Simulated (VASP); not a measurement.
# The crystal structure of Tb

Tb in the hexagonal space group P6₃/mmc, a = 3.551 Å and c = 5.574 Å. This is the relaxed structure, by PBEsol in VASP.

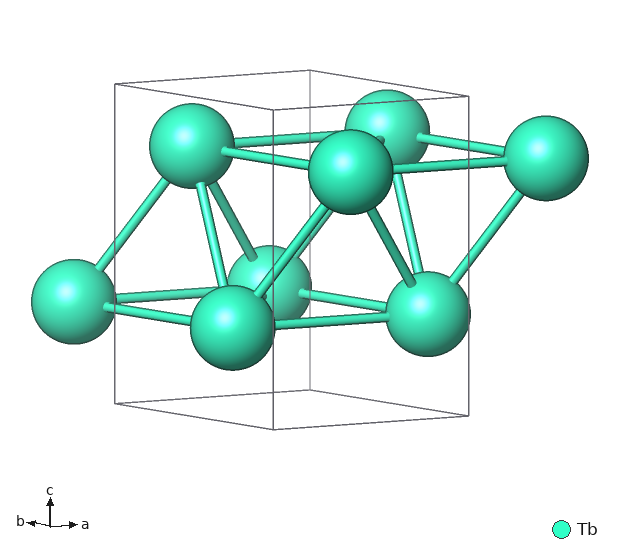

The frame is the conventional cell.

Each Tb has twelve Tb neighbours, 3.46–3.55 Å away, at the corners of an anticuboctahedron.

With 2 formula units in a cell of 60.9 Å³ the density is 8.67 g/cm³.

Cost of the run (VASP, cell relaxation, PBEsol, spin-polarised, Tb, 2 atoms, k-mesh 16×16×8, cutoff 520 eV): 38 s of wall time on 4 MPI ranks of Intel Xeon 6975P-C (Granite Rapids), shared host.
